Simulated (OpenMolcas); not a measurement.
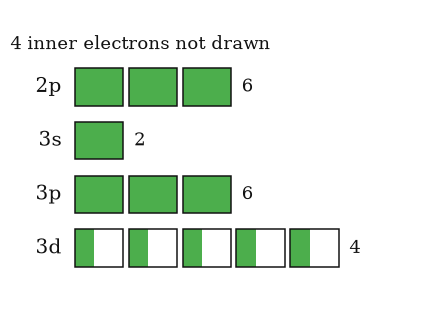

The outer shells of the leading configuration of the lowest level: a box for each of the 2l + 1 orbitals, shaded by the share of the shell that is filled, with the electron count at the right.

## Multiconfigurational calculation: Cr²⁺ (part 1 of 2)

- system: Cr²⁺, among 6 point charges of −2 e at 1.78 Å, octahedron (Oh), whose field is part of the energies.
- method: state-averaged CASSCF, active space 4 electrons in the shell 3d, basis ANO-RCC-VTZP, DKH2 scalar Hamiltonian, spin-orbit coupling by RASSI with atomic mean-field integrals (OpenMolcas)

Input:
```
&GATEWAY
Coord
1

Cr 0.0 0.0 0.0
Basis=ANO-RCC-VTZP
Group=XYZ
NoMove
AngMom=0.0 0.0 0.0
AMFI
XField
3 Angstrom 0
1.780000 0.000000 0.000000 -2.000000
0.000000 1.780000 0.000000 -2.000000
0.000000 0.000000 1.780000 -2.000000
&SEWARD
&RASSCF
FileOrb=start.orb
Symmetry=1
Spin=5
nActEl=4 0 0
Inactive=3 6
Ras2=5 0
CIRoot=5 5 1
SDav=5
CIMx=300
Iter=120 100
PrWF=0.3
OrbListing=Nothing
MaxOrb=0
SupSym
1
15 4 5 6 7 8 12 13 14 15 16 17 18 19 20 21
0
>>> COPY $Project.JobIph JOB001
&RASSCF
FileOrb=start.orb
Symmetry=1
Spin=3
nActEl=4 0 0
Inactive=3 6
Ras2=5 0
CIRoot=45 45 1
SDav=45
CIMx=300
Iter=120 100
PrWF=0.3
OrbListing=Nothing
MaxOrb=0
SupSym
1
15 4 5 6 7 8 12 13 14 15 16 17 18 19 20 21
0
>>> COPY $Project.JobIph JOB002
&RASSCF
FileOrb=start.orb
Symmetry=1
Spin=1
nActEl=4 0 0
Inactive=3 6
Ras2=5 0
CIRoot=50 50 1
SDav=50
CIMx=300
Iter=120 100
PrWF=0.3
OrbListing=Nothing
MaxOrb=0
SupSym
1
15 4 5 6 7 8 12 13 14 15 16 17 18 19 20 21
0
LevShft=1.5
>>> COPY $Project.JobIph JOB003
&RASSI
NrOfJobIphs=3 5 45 50
1 2 3 4 5
1 2 3 4 5 6 7 8 9 10 11 12 13 14 15 16 17 18 19 20 21 22 23 24 25 26 27
28 29 30 31 32 33 34 35 36 37 38 39 40 41 42 43 44 45
1 2 3 4 5 6 7 8 9 10 11 12 13 14 15 16 17 18 19 20 21 22 23 24 25 26 27
28 29 30 31 32 33 34 35 36 37 38 39 40 41 42 43 44 45 46 47 48 49 50
IphNames
JOB001
JOB002
JOB003
EJob
SpinOrbit
DIPRint=1.0
SOCoupling=1000.0
Subsets=2
Property=9
'ANGMOM' 1 'ANGMOM' 2 'ANGMOM' 3 'MLTPL  1' 1 'MLTPL  1' 2 'MLTPL  1' 3
'AMFI' 1 'AMFI' 2 'AMFI' 3
SOProperty=3
'ANGMOM' 1 'ANGMOM' 2 'ANGMOM' 3
```

The file start.orb holds starting orbitals from an earlier step. A driver script formed the levels outside the program, from RASSI's spin-orbit matrix and the active-space energies, averaged over the components of each term or state.

Run as:
```bash
OMP_NUM_THREADS=1 MOLCAS_MEM=1689 MOLCAS_PROJECT=a pymolcas a.inp > a.log  # once for each step of the input, in one work folder
```

Output (extracts):
```
--- SEWARD ---
Basis set label: CR.ANO-RCC...6S5P3D2F1G.

      Electronic valence basis set:
      ------------------
      Associated Effective Charge  24.000000 au
      Associated Actual Charge     24.000000 au
      Nuclear Model: Point charge

      Shell  nPrim  nBasis  Cartesian Spherical Contaminant
         s      21       6        X
         p      15       5        X
         d      10       3                 X
         f       6       2                 X
         g       4       1                 X
                  Relativistic Douglas-Kroll-Hess integrals:
                    - DKH order of Hamiltonian: 2
                    - DKH order of Properties : 0
                  Atomic mean-field integrals
--- RASSCF ---
Wave function specifications:
      -----------------------------

      Number of closed shell electrons          18
      Number of electrons in active shells       4
      Max number of holes in RAS1 space          0
      Max nr of electrons in RAS3 space          0
      Number of inactive orbitals                9
      Number of active orbitals                  5
      Number of secondary orbitals              45
      Spin quantum number                      2.0
      State symmetry                             1
Orbital specifications:
      -----------------------

      Symmetry species                           1   2
                                                ag  au
      Frozen orbitals                            0   0
      Inactive orbitals                          3   6
      Active orbitals                            5   0
      RAS1 orbitals                              0   0
      RAS2 orbitals                              5   0
      RAS3 orbitals                              0   0
      Secondary orbitals                        22  23
      Deleted orbitals                           0   0
      Number of basis functions                 30  29
      Number of CSFs                             5
      Number of root(s) required                 5
      Iter CI   SX   CI       RASSCF       Energy    max ROT     max BLB   max BLB  Level Ln srch  Step   QN
          iter iter root      energy       change     param      element    value   shift minimum  type update
 Nr of preliminary CI iterations:   1
      Total energies have been shifted. Add                -1000.00 au
        1   1   13    0   -55.97356963    0.00E+00   2.10E-01*   4  10 2 -1.70E-01*  0.00   0.00    SX    NO
        2   1   14    0   -56.02355539   -5.00E-02*  2.75E-01*   6  12 2  1.51E-01*  0.00   0.00    SX    NO
        3   1   12    0   -55.95329135    7.03E-02*  2.41E-01*   4  10 2 -2.21E-01*  0.00   0.00    SX    NO
        4   1   14    0   -56.01029555   -5.70E-02*  2.23E-01*   6  12 2  2.21E-01*  0.00   0.00    SX    NO
        5   1   12    0   -55.96647797    4.38E-02* -6.73E-02    5  11 2 -2.18E-01*  0.00   0.41    LS   YES
        6   1   12    0   -56.02662097   -6.01E-02*  9.95E-02    4  10 2 -8.24E-02*  0.00   1.95    QN   YES
        7   1   13    0   -56.04892310   -2.23E-02* -5.64E-03    3  12 2  6.95E-03*  0.00   0.98    QN   YES
        8   1   12    0   -56.04906377   -1.41E-04*  2.91E-03    6  12 2  1.76E-03*  0.00   1.04    QN   YES
        9   1   10    0   -56.04907620   -1.24E-05* -7.49E-04    4  10 2  7.94E-04*  0.00   0.85    QN   YES
       10   1    9    0   -56.04907714   -9.39E-07* -1.24E-04    6  19 1 -1.31E-04*  0.00   0.86    QN   YES
       11   1    8    0   -56.04907720   -6.08E-08* -2.78E-05    3  12 2  3.33E-05   0.00   0.87    QN   YES
       12   1    6    0   -56.04907720   -2.33E-09   1.33E-06    3  10 1  2.48E-06   0.00   0.97    QN   YES
      Convergence after 12 iterations
       13   1    6    0   -56.04907720   -6.82E-12   1.33E-06    8  21 1 -1.38E-07   0.00   0.97    QN   YES
      Natural orbitals and occupation numbers for root  1
      sym 1:   1.000000   1.000000   0.000000   1.000000   1.000000
      Natural orbitals and occupation numbers for root  2
      sym 1:   1.000000   0.000000   1.000000   1.000000   1.000000
      Natural orbitals and occupation numbers for root  3
      sym 1:   1.000000   1.000000   1.000000   0.000000   1.000000
::    RASSCF root number  1 Total energy:  -1056.07799577
::    RASSCF root number  2 Total energy:  -1056.07799577
::    RASSCF root number  3 Total energy:  -1056.02979815
::    RASSCF root number  4 Total energy:  -1056.02979815
::    RASSCF root number  5 Total energy:  -1056.02979815
--- RASSCF ---
Wave function specifications:
      -----------------------------

      Number of closed shell electrons          18
      Number of electrons in active shells       4
      Max number of holes in RAS1 space          0
      Max nr of electrons in RAS3 space          0
      Number of inactive orbitals                9
      Number of active orbitals                  5
      Number of secondary orbitals              45
      Spin quantum number                      1.0
      State symmetry                             1
Orbital specifications:
      -----------------------

      Symmetry species                           1   2
                                                ag  au
      Frozen orbitals                            0   0
      Inactive orbitals                          3   6
      Active orbitals                            5   0
      RAS1 orbitals                              0   0
      RAS2 orbitals                              5   0
      RAS3 orbitals                              0   0
      Secondary orbitals                        22  23
      Deleted orbitals                           0   0
      Number of basis functions                 30  29
      Number of CSFs                            45
      Number of root(s) required                45
      Iter CI   SX   CI       RASSCF       Energy    max ROT     max BLB   max BLB  Level Ln srch  Step   QN
          iter iter root      energy       change     param      element    value   shift minimum  type update
 Nr of preliminary CI iterations:   1
      Total energies have been shifted. Add                -1000.00 au
        1   1   14    0   -55.91870803    0.00E+00   6.52E-02    4  12 1 -1.47E-02*  0.00   0.00    SX    NO
        2   1   16    0   -55.91667876    2.03E-03* -8.32E-02    6  12 2 -4.75E-02*  0.00   0.00    SX    NO
        3   1   19    0   -55.91430645    2.37E-03*  1.34E-01*   6  12 2  6.48E-02*  0.00   0.00    SX    NO
        4   1   14    0   -55.89884505    1.55E-02* -1.61E-01*   6  12 2 -1.06E-01*  0.00   0.00    SX    NO
        5   1   20    0   -55.89962884   -7.84E-04*  1.20E-01*   6  12 2  1.34E-01*  0.00   0.49    SX   YES
        6   1   15    0   -55.91625626   -1.66E-02* -2.14E-02    6  12 2 -2.92E-02*  0.00   0.71    QN   YES
        7   1   15    0   -55.91939218   -3.14E-03*  4.35E-02    6  12 2 -1.84E-02*  0.00   2.15    SX   YES
        8   1   16    0   -55.91956811   -1.76E-04* -4.30E-02    6  12 2  2.84E-02*  0.00   0.51    SX   YES
        9   1   15    0   -55.91906147    5.07E-04* -3.41E-02    6  12 2 -2.91E-02*  0.00   0.46    SX   YES
       10   1   16    0   -55.92038383   -1.32E-03*  1.12E-02    6  12 2  1.55E-02*  0.00   0.69    QN   YES
       11   1   12    0   -55.92069191   -3.08E-04* -1.67E-03    4  12 1  9.65E-04*  0.00   0.89    QN   YES
       12   1   10    0   -55.92069779   -5.87E-06* -1.33E-04    4  12 1  1.51E-04*  0.00   1.07    QN   YES
       13   1    8    0   -55.92069786   -7.59E-08*  7.39E-06    6  12 2  4.59E-05   0.00   0.93    QN   YES
       14   1    6    0   -55.92069787   -1.40E-09  -1.39E-06    3  10 1  4.37E-06   0.00   1.05    QN   YES
      Convergence after 14 iterations
       15   1    6    0   -55.92069787   -2.09E-11  -1.39E-06    3   9 1 -2.22E-07   0.00   1.05    QN   YES
      Natural orbitals and occupation numbers for root  1
      sym 1:   1.912433   0.999079   0.022345   0.065398   1.000745
      Natural orbitals and occupation numbers for root  2
      sym 1:   1.912217   0.065541   0.022387   1.000470   0.999385
      Natural orbitals and occupation numbers for root  3
      sym 1:   1.912958   0.022264   0.065027   0.999135   1.000616
::    RASSCF root number  1 Total energy:  -1056.02883070
::    RASSCF root number  2 Total energy:  -1056.02883070
::    RASSCF root number  3 Total energy:  -1056.02883070
::    RASSCF root number  4 Total energy:  -1055.99620257
::    RASSCF root number  5 Total energy:  -1055.99620257
::    RASSCF root number  6 Total energy:  -1055.99620257
::    RASSCF root number  7 Total energy:  -1055.99318700
::    RASSCF root number  8 Total energy:  -1055.99318700
::    RASSCF root number  9 Total energy:  -1055.99261100
::    RASSCF root number 10 Total energy:  -1055.99261100
::    RASSCF root number 11 Total energy:  -1055.99261100
::    RASSCF root number 12 Total energy:  -1055.98215259
::    RASSCF root number 13 Total energy:  -1055.98095761
::    RASSCF root number 14 Total energy:  -1055.96053141
::    RASSCF root number 15 Total energy:  -1055.96053141
::    RASSCF root number 16 Total energy:  -1055.95412963
::    RASSCF root number 17 Total energy:  -1055.95412963
::    RASSCF root number 18 Total energy:  -1055.95412963
::    RASSCF root number 19 Total energy:  -1055.94307692
::    RASSCF root number 20 Total energy:  -1055.94307692
::    RASSCF root number 21 Total energy:  -1055.94307692
::    RASSCF root number 22 Total energy:  -1055.92859365
::    RASSCF root number 23 Total energy:  -1055.92859365
::    RASSCF root number 24 Total energy:  -1055.92859365
::    RASSCF root number 25 Total energy:  -1055.92283676
::    RASSCF root number 26 Total energy:  -1055.92283676
::    RASSCF root number 27 Total energy:  -1055.91558804
::    RASSCF root number 28 Total energy:  -1055.91558804
::    RASSCF root number 29 Total energy:  -1055.91558804
::    RASSCF root number 30 Total energy:  -1055.90240404
--- RASSCF ---
Wave function specifications:
      -----------------------------

      Number of closed shell electrons          18
      Number of electrons in active shells       4
      Max number of holes in RAS1 space          0
      Max nr of electrons in RAS3 space          0
      Number of inactive orbitals                9
      Number of active orbitals                  5
      Number of secondary orbitals              45
      Spin quantum number                      0.0
      State symmetry                             1
Orbital specifications:
      -----------------------

      Symmetry species                           1   2
                                                ag  au
      Frozen orbitals                            0   0
      Inactive orbitals                          3   6
      Active orbitals                            5   0
      RAS1 orbitals                              0   0
      RAS2 orbitals                              5   0
      RAS3 orbitals                              0   0
      Secondary orbitals                        22  23
      Deleted orbitals                           0   0
      Number of basis functions                 30  29
      Number of CSFs                            50
      Number of root(s) required                50
      Iter CI   SX   CI       RASSCF       Energy    max ROT     max BLB   max BLB  Level Ln srch  Step   QN
          iter iter root      energy       change     param      element    value   shift minimum  type update
 Nr of preliminary CI iterations:   1
      Total energies have been shifted. Add                -1000.00 au
        1   1    8    0   -55.85748603    0.00E+00  -6.79E-03    5  14 1  6.22E-03*  0.55   0.00    SX    NO
        2   1   10    0   -55.85789226   -4.06E-04*  1.06E-03    4  12 2 -8.61E-03*  0.54   0.00    SX    NO
        3   1    9    0   -55.85795086   -5.86E-05*  1.14E-03    3  11 2 -1.03E-03*  0.54   0.00    SX    NO
        4   1    9    0   -55.85796038   -9.52E-06*  1.52E-04    4  12 2 -1.46E-03*  0.54   0.00    SX    NO
        5   1    7    0   -55.85796202   -1.64E-06*  2.38E-04    4  12 1 -1.84E-04*  0.54   1.05    QN   YES
        6   1    7    0   -55.85796238   -3.53E-07*  4.86E-05    4  15 2 -4.29E-05   0.54   1.18    QN   YES
        7   1    6    0   -55.85796239   -1.16E-08* -9.89E-06    5  14 1 -9.25E-06   0.54   1.11    QN   YES
        8   1    4    0   -55.85796239   -7.56E-10   5.83E-06    5  14 1 -3.93E-06   0.54   1.45    QN   YES
      Convergence after  8 iterations
        9   1    4    0   -55.85796239   -1.19E-10   5.83E-06    4  15 2  7.60E-07   0.54   1.45    QN   YES
      Natural orbitals and occupation numbers for root  1
      sym 1:   1.861563   0.099333   0.030525   1.122619   0.885959
      Natural orbitals and occupation numbers for root  2
      sym 1:   1.844275   0.027961   0.091317   0.805846   1.230601
      Natural orbitals and occupation numbers for root  3
      sym 1:   0.696817   0.045147   0.077278   1.741441   1.439317
::    RASSCF root number  1 Total energy:  -1055.98757812
::    RASSCF root number  2 Total energy:  -1055.98757812
::    RASSCF root number  3 Total energy:  -1055.98757812
::    RASSCF root number  4 Total energy:  -1055.98267482
::    RASSCF root number  5 Total energy:  -1055.98267482
::    RASSCF root number  6 Total energy:  -1055.96405519
::    RASSCF root number  7 Total energy:  -1055.95423163
::    RASSCF root number  8 Total energy:  -1055.95423163
::    RASSCF root number  9 Total energy:  -1055.95423163
::    RASSCF root number 10 Total energy:  -1055.95335787
::    RASSCF root number 11 Total energy:  -1055.94692253
::    RASSCF root number 12 Total energy:  -1055.94692253
::    RASSCF root number 13 Total energy:  -1055.94692253
::    RASSCF root number 14 Total energy:  -1055.92848087
::    RASSCF root number 15 Total energy:  -1055.92848087
::    RASSCF root number 16 Total energy:  -1055.90353040
::    RASSCF root number 17 Total energy:  -1055.90353040
::    RASSCF root number 18 Total energy:  -1055.90353040
::    RASSCF root number 19 Total energy:  -1055.89243792
::    RASSCF root number 20 Total energy:  -1055.89243792
::    RASSCF root number 21 Total energy:  -1055.89210672
::    RASSCF root number 22 Total energy:  -1055.87764072
::    RASSCF root number 23 Total energy:  -1055.87764072
::    RASSCF root number 24 Total energy:  -1055.87764072
::    RASSCF root number 25 Total energy:  -1055.87651320
::    RASSCF root number 26 Total energy:  -1055.87651320
::    RASSCF root number 27 Total energy:  -1055.87651320
::    RASSCF root number 28 Total energy:  -1055.86241055
::    RASSCF root number 29 Total energy:  -1055.84698700
::    RASSCF root number 30 Total energy:  -1055.84698700
```

(Continued in part 2.) Outcome of the run: converged.

The OpenMolcas run behind this took 53 s of wall time on one thread (processor not recorded).
